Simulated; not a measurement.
# Ni_Mg (0) in a 72-atom cell of MgH2 (P4_2/mnm), part 2 of 3

One charge state (0) of a substitutional impurity in MgH2 (P4_2/mnm), run in a cell of 72 host atoms with 1 Mg taken out and 1 Ni put in.

Plane-wave PAW DFT, PBEsol; relaxation and single points of a defect supercell.

So far: The structure; Geometry, PBEsol.

## 2. Geometry, PBEsol (continued)

Level of this step: plane-wave PAW DFT, PBEsol; relaxation of all atoms of a defect supercell.

Step by step:

```csv
step,energy less that of the first step (eV),largest force component (eV/Å)
1,0.0000,0.8721
2,-1.2870,0.4440
3,-1.3112,0.5357
4,-1.4914,0.2329
5,-1.5241,0.0166
6,-1.5241,0.0166
```

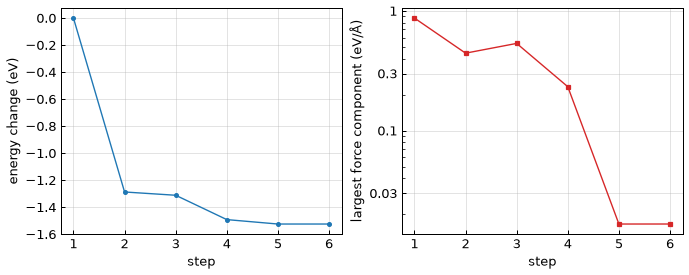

Energy and largest force along the relaxation.

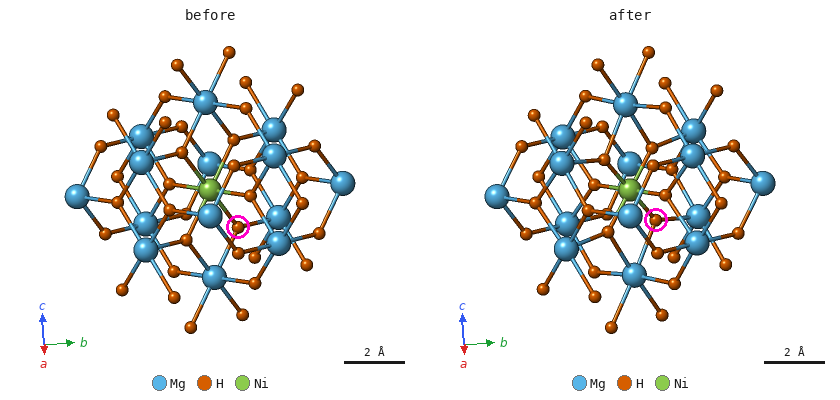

Before and after: the atoms that start within 5 Å of the centre. H28, which moves most, is ringed if it is among them.

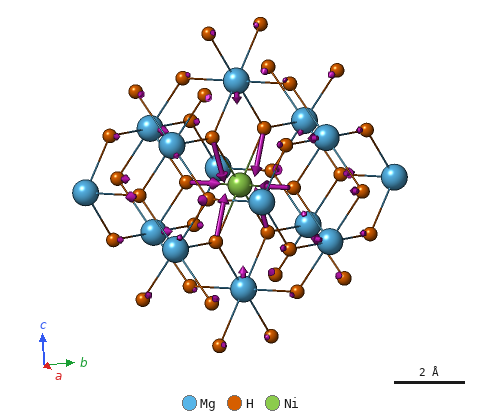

Displacements in the relaxation from the typed sites near the centre, exaggerated, the mean shift taken out; the longest in the cell stands for 0.28 Å.

The atoms that moved most (Å, from the sites as typed, ahead of the random displacement, the mean shift of all atoms taken out):

```
atom      dx      dy      dz  length
 H28   0.070  -0.071   0.266   0.284
 H54  -0.071   0.070  -0.265   0.283
 H34   0.074  -0.073  -0.262   0.282
 H48  -0.072   0.072   0.262   0.281
 H15   0.168   0.167   0.001   0.237
 H71  -0.166  -0.169   0.000   0.237
 H33  -0.054   0.073   0.001   0.091
 H35  -0.072   0.054  -0.002   0.090
```

The largest force component ends at 0.0166 eV/Å, within the tolerance of 0.02 eV/Å. The energy fell by 1.52 eV, counted from the randomly displaced start.

Neighbours of Ni68 at the end:

| atom | distance (Å) |
| --- | --- |
| H54 | 1.682 |
| H48 | 1.682 |
| H34 | 1.683 |
| H28 | 1.683 |
| H71 | 1.691 |
| H15 | 1.691 |
| Mg56 | 2.927 |
| Mg62 | 2.928 |

## 3. Single point

Defect states can disperse in a cell of this size, so the energy is taken again at a 2×2×2 shifted mesh, on the relaxed structure. This run also reports how far each state near the gap is spread, and the spin density at the nuclei.

The sampling is now a 2×2×2 shifted mesh.

Contents of q0_M2.point/input.yaml:

```yaml
crystal:
  checkpoint: "../q0_M2.relax.run"
  host: checkpoint
basis:
  ecutwfc: 420
  xc_grid: 2
hamiltonian:
  xc: pbesol
kpoints:
  mp_grid: { grid: [2, 2, 2], shift: [0.5, 0.5, 0.5] }
magnetization:
  spin_polarized: true
  initial_magnetization: 2
  spin_locking: { lock_magnetization: hard }
scf:
  occupations: { method: fermi_dirac, width: 0.01 }
  max_iter: 80
output:
  forces: true
  eigenvalues: true
  charged_corrections:
    epsilon: [4.16, 4.16, 4.21]
    static_epsilon: [11.89, 11.89, 8.5]
    defect_position: [0.5, 0.5, 0.666667]
  eigenstates: { localisation: true }
  populations: true
  efg: {}
  band_densities: [{ bands: [v1, v1] }, { bands: [c1, c1] }]
  write_density: true
  write_potential: true
  volumetric_format: npy
checkpoint:
  read: "../q0_M2.relax.run"
  write: "../q0_M2.point.run"
  compress: false
  write_wavefunctions: false
  write_every: 100000
```

Run with:

```console
$ dft run input.yaml --threads 4 --pin off --max-ram 7536MiB --backend cpu --events-out ev --progress --plain --runs-dir out
```

Numbers of over 12 decimals in the logs are rounded to 6 here.

Output:

```text
[...]
crystal.checkpoint: the structure is that of <dir>, a `relax` run, at its step 6: its result, under pbesol at a charge of 0 e; 72 atoms read, 1 with a starting moment; crystal.structure_sha256 for this input is
[...]
Crystal: 72 atoms, lattice volume = 723.489 Å³
Basis set: ecut = 420 eV, 14111 PW (Γ), exchange–correlation on 120×120×128 points (8 copies of the dense FFT grid, shifted against one another)
Bands: 221, of which v1, the nominal top of the filled ones, is band 148 counted from 1 (147 counted from 0)
Symmetry: 1 space group operations
[...]
k-points: 4 of 8 (time reversal used)
[...]
Starting moments: Σ|m| = 2 μB on 1 of 72 sites; this step starts from the density that it was given
[...]
SCF iter   5: F=-50544.701344 eV  HF=-50544.701344 eV  |F-HF|=1.80e-9  |Δ(HF+E_count)|=   9.92e-7  Δρ=1.34e-6 (↑1.28e-6 ↓1.34e-6)  dr2=2.83e-8  dr2_m=2.72e-9  M=2.000 μB ∫|m|=2.169 μB  ethr=3.38e-11  ⟨swp⟩=14.0  Hψ=12949  notcnv=0
SCF 1 converged in 5 iterations: F = -50544.701344 eV  dr2 = 2.83e-8
[...]
SCF converged after 5 iterations
Magnetization: 2.0000 μB (149.0000 up, 147.0000 down)
Absolute magnetization: 2.1687 μB (∫|ρ↑−ρ↓|, with the PAW one-centre terms)
[...]
Per-site moments (μB) at R_I (Å): [(3.635920543648992e-5, 0.796184), (0.000252462, 0.801472), (7.515963489532077e-6, 0.786338), [... 69 left out ...]
Free energy (F): -50544.701344 eV
[...]
Internal energy: -50544.701344 eV  (E = F + TS)
E sigma→0 (E₀):  -50544.701344 eV
Fermi energy:    4.129631 (↑ 4.725096, ↓ 3.475417) eV
[...]
--- Forces (eV/Å), atoms counted from 1 ---
  atom   1  Mg    -0.00495329    -0.00648935     0.00038153
  atom   2  Mg    -0.00025294     0.00055472     0.01912535
  [... 4 atoms left out ...]
  atom   7  Mg     0.01132834     0.00905093    -0.00168655
  [... 7 atoms left out ...]
  atom  15  H     -0.00340774    -0.00372371    -0.00601157
  [... 12 atoms left out ...]
  atom  28  H     -0.00949230     0.01040593    -0.00047421
  [... 5 atoms left out ...]
  atom  34  H     -0.01574933     0.01520661    -0.00735722
  [... 13 atoms left out ...]
  atom  48  H      0.01072100    -0.01147706     0.00538121
  [... 5 atoms left out ...]
  atom  54  H      0.01293556    -0.01176895     0.00123564
  [... 1 atom left out ...]
  atom  56  Mg     0.00224531     0.00162263     0.00837772
  [... 5 atoms left out ...]
  atom  62  Mg    -0.00277120     0.00100903    -0.00573013
  [... 5 atoms left out ...]
  atom  68  Ni    -0.00708997     0.00560875    -0.00025050
  [... 2 atoms left out ...]
  atom  71  H      0.00283900     0.00321263     0.00437285
  [... 1 atom left out ...]
  max |Σ_I F_I| component: 5.57e-7 eV/Å
--- PAW observables at the nuclei: V_zz in 10²¹ V/m², potentials from the cell's mean, atoms counted from 1 ---
  [... 12 lines on atoms farther from the defect left out ...]
  atom   7  Mg V_zz =    +0.830548   η = 0.2949   by run symmetry: allowed
            electrostatic potential = -1097.071410 V   contact ρ = 7762.811288 e/Å³   contact ρ_s (e/Å³): all electrons +0.221694, valence +0.220376
  [... 14 lines on atoms farther from the defect left out ...]
  atom  15  H  V_zz =    +0.644863   η = 0.7226   by run symmetry: allowed
[...]
atom  28  H  V_zz =    +0.597118   η = 0.9206   by run symmetry: allowed
[...]
atom  34  H  V_zz =    +0.594954   η = 0.9367   by run symmetry: allowed
[...]
atom  48  H  V_zz =    +0.598252   η = 0.9314   by run symmetry: allowed
[...]
atom  54  H  V_zz =    +0.599640   η = 0.9214   by run symmetry: allowed
[...]
atom  56  Mg V_zz =    +1.240939   η = 0.2029   by run symmetry: allowed
[...]
atom  62  Mg V_zz =    +1.242621   η = 0.2088   by run symmetry: allowed
[...]
atom  68  Ni V_zz =    +2.638320   η = 0.1594   by run symmetry: allowed
[...]
atom  71  H  V_zz =    +0.645017   η = 0.7233   by run symmetry: allowed
[...]
--- Band table (eV; the first three rows and the last of 8) ---
[...]
[... further k-points left out ...]
--- Löwdin populations: 72 sites ---
  site symbol       q [e]    m [muB]
     0     Mg      8.5631    -0.0002
     1     Mg      8.5660     0.0007
  [... 4 atoms left out ...]
     6     Mg      8.5734     0.0111
  [... 7 atoms left out ...]
    14      H      1.5216     0.0977
  [... 12 atoms left out ...]
    27      H      1.5181     0.0980
  [... 5 atoms left out ...]
    33      H      1.5184     0.0980
  [... 13 atoms left out ...]
    47      H      1.5186     0.0977
  [... 5 atoms left out ...]
    53      H      1.5182     0.0979
  [... 1 atom left out ...]
    55     Mg      8.5682     0.0182
  [... 5 atoms left out ...]
    61     Mg      8.5682     0.0182
  [... 5 atoms left out ...]
    67     Ni     17.3346     0.9719
  [... 2 atoms left out ...]
    70      H      1.5217     0.0976
  [... 1 atom left out ...]
  spilling = 0.007598 (of n_electrons = 296.000000)
--- Band densities, each state counted as filled ---
  window                                       electrons  max residual (eV)  cut levels
  bands: [v1, v1]                    1.000000 + 1.000000             4.1e-4           0
  bands: [c1, c1]                    1.000000 + 1.000000             8.7e-5           0
```

Elapsed: 3 min, on 4 threads of Arm Neoverse N1, shared host; peak memory 3.3 GiB; 11 min of CPU time.

Under PBEsol at a 2×2×2 shifted mesh the largest force component on this structure is 0.02 eV/Å.

From eigenstates.tsv, first k-point; energies on the run's zero. The participation number counts the atoms that a state is spread over, of 72; bands count from 0.

```csv
spin,band,energy (eV),occupation,participation,largest share on,share
down,141,1.787,1.00,15.1,H22,0.16
down,142,1.808,1.00,34.4,H69,0.06
down,143,1.951,1.00,43.7,H11,0.04
down,144,2.197,1.00,1.5,Ni68,0.80
down,145,2.232,1.00,1.7,Ni68,0.76
down,146,2.391,1.00,1.4,Ni68,0.86
down,147,4.576,0.00,4.6,Ni68,0.44
down,148,4.665,0.00,4.6,Ni68,0.44
down,149,5.851,0.00,67.3,Mg19,0.02
down,150,6.496,0.00,69.0,Mg56,0.03
down,151,6.561,0.00,47.0,Mg50,0.03
up,143,1.730,1.00,1.7,Ni68,0.76
up,144,1.779,1.00,16.6,H22,0.15
up,145,1.840,1.00,33.5,Ni68,0.08
up,146,1.948,1.00,45.2,H11,0.04
up,147,3.553,1.00,6.2,Ni68,0.35
up,148,3.667,1.00,6.6,Ni68,0.34
up,149,5.807,0.00,67.7,Mg19,0.02
up,150,6.432,0.00,56.4,Mg56,0.04
up,151,6.521,0.00,63.6,H22,0.02
up,152,6.541,0.00,39.7,Mg14,0.06
up,153,6.544,0.00,43.9,Mg26,0.04
```

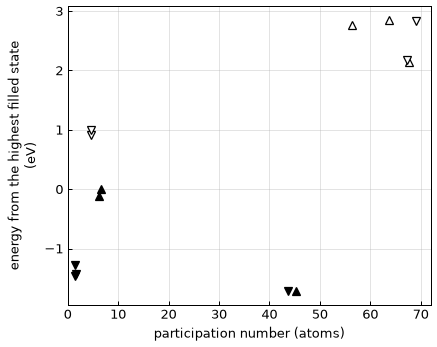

States next to the filling edge at the first k-point: energy against spread. Filled marks are occupied, open marks empty; triangles up and down are the spins.

Under PBEsol at the first k-point of a 2×2×2 shifted mesh, the highest filled state is spin up, spread over 7 of 72 atoms, and the lowest empty one, 0.91 eV above it, is spin down, spread over 5 of 72 atoms.

Valence electrons by atom (Löwdin), nearest atoms first, with the excess over far atoms of the same element, which can also hold differences between inequivalent host sites (the log counts sites from 0):

```
atom  distance from the centre (Å)  electrons  excess
Ni68                          0.01     17.335       -
 H28                          1.68      1.518  -0.155
 H34                          1.68      1.518  -0.155
 H48                          1.68      1.519  -0.155
 H54                          1.69      1.518  -0.155
 H15                          1.69      1.522  -0.152
 H71                          1.69      1.522  -0.152
Mg62                          2.92      8.568   0.004
```

The largest moments in the atoms' spheres: Ni68 1.01, H15 0.04, H71 0.04, H34 0.04, H28 0.04, H48 0.04 μB.

Isotropic hyperfine couplings from the contact spin densities (Fermi contact term with core polarisation, no dipolar part), the largest:

| atom | isotope | distance from the centre (Å) | contact spin density (e/Å³) | A (MHz) |
| --- | --- | --- | --- | --- |
| Ni68 | 61Ni | 0.01 | -1.82 | 54.0 |
| H15 | 1H | 1.69 | 0.123 | 40.8 |
| H71 | 1H | 1.69 | 0.123 | 40.7 |
| H34 | 1H | 1.68 | 0.114 | 37.9 |
| H28 | 1H | 1.68 | 0.114 | 37.9 |
| H54 | 1H | 1.69 | 0.114 | 37.8 |
| H48 | 1H | 1.68 | 0.114 | 37.7 |
| Mg43 | 25Mg | 3.47 | 0.363 | -7.4 |
| Mg31 | 25Mg | 3.47 | 0.362 | -7.3 |
| Mg49 | 25Mg | 3.48 | 0.361 | -7.3 |

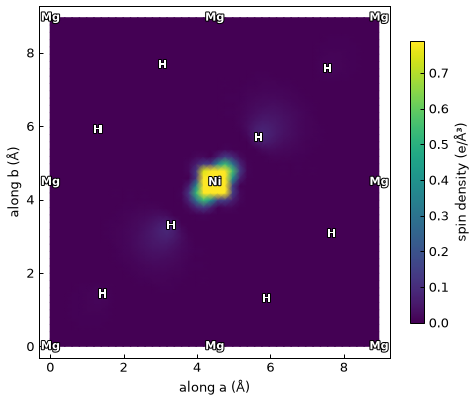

Spin density in the ab plane at fractional z = 0.667, through the centre, with atoms of Mg and H and Ni within 0.45 Å of it.

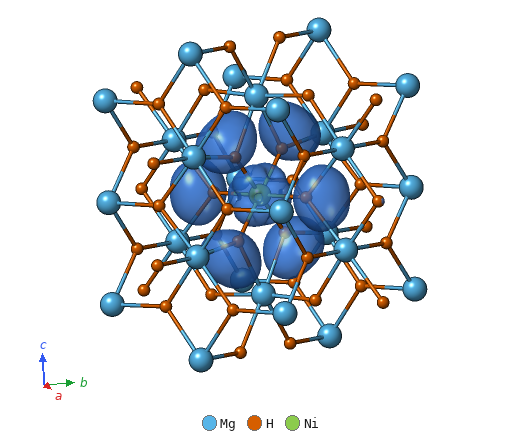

Surface of spin density = 0.013 e/Å³, which holds about 70 % of the integral of its size. Atoms within 5.5 Å of the centre are drawn.

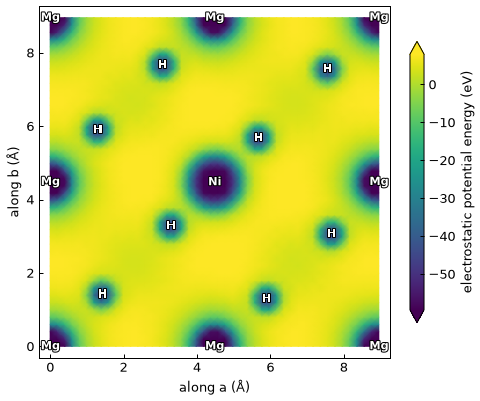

Electrostatic potential energy in the ab plane at fractional z = 0.667, through the centre, with atoms of Mg and H and Ni within 0.45 Å of it. With pseudopotentials it is smooth inside the atoms' cores, unlike the true potential.

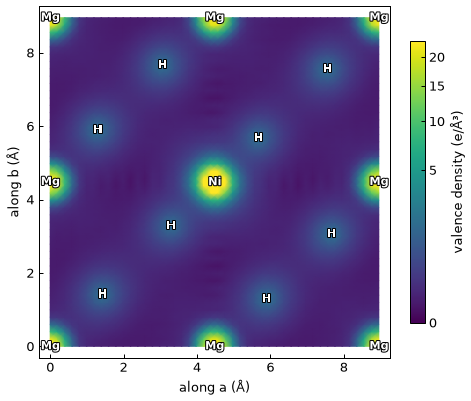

Valence density in the ab plane at fractional z = 0.667, through the centre, with atoms of Mg and H and Ni within 0.45 Å of it. It is the smooth field of the valence electrons, not physical close to the nuclei. The colour scale is stretched toward low values.

[end of part 2 of 3]

[Logs are printed without paths, hosts, clocks, repeated set-up lines and the standing remarks that a program may print on its own settings, such as how far it seeks lower states.]

[Hosts, paths, dates, database ids (printed as entryN), source tags and the programs' standing remarks are cut or masked in the printed files.]

[A defect's name tells the site on which it was built; relaxed atoms can leave that site.]

[For some hosts the program warned that the k-mesh of the response run may be too coarse for force constants and the static dielectric constant; such warnings are not shown here.]
